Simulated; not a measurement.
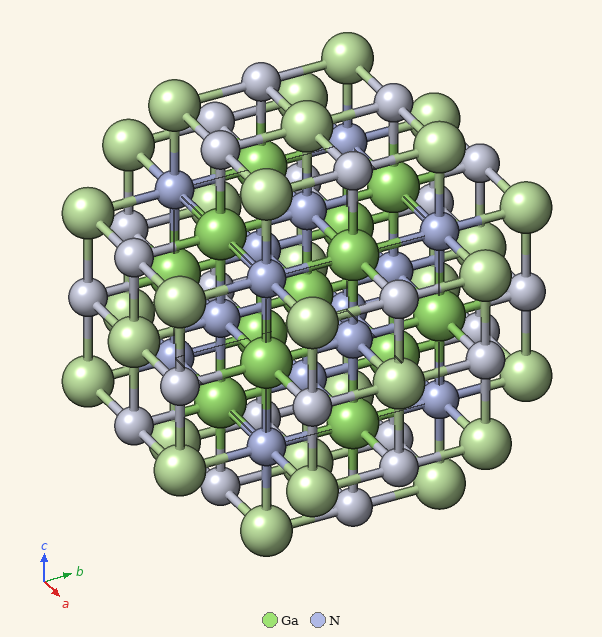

We look at a ball-and-stick model of the crystal from a general direction. The frame is the conventional unit cell; atoms at its boundary are shown with their periodic copies. Periodic images bonded to atoms of the box are shown as well, in fainter colours.

Unit-cell dimensions: a = 3.985 Å, b = 3.985 Å, c = 3.985 Å, α = 90.00°, β = 90.00°, γ = 90.00°.

Count the atoms and give the formula.

GaN. The cell holds 4 Ga, 4 N, counting shared atoms by their share.

Which Bravais lattice does it have?

Face-centred cubic.

Determine the space group.

Fm-3m (No. 225), with Ga on 4b and N on 4a.

To which structure type does it belong?

Rock salt (NaCl type).

Describe the connectivity.

The bonds build a three-dimensional framework.

The cell started as a structure as deposited in the Crystallography Open Database. Earlier steps of the study may have refined or changed the cell and positions. An electronic-structure calculation with the program was run on it.

A run of the calculation behind this (2 atoms in its input) needed 12 s (wall time) on one thread of Arm Neoverse V1. Command: `dft run input.yaml --threads 1 --pin off --max-ram 2560MiB --backend cpu --events-out ev --progress --plain --runs-dir out`. The host was shared, so the time is rough. The program was a development build.
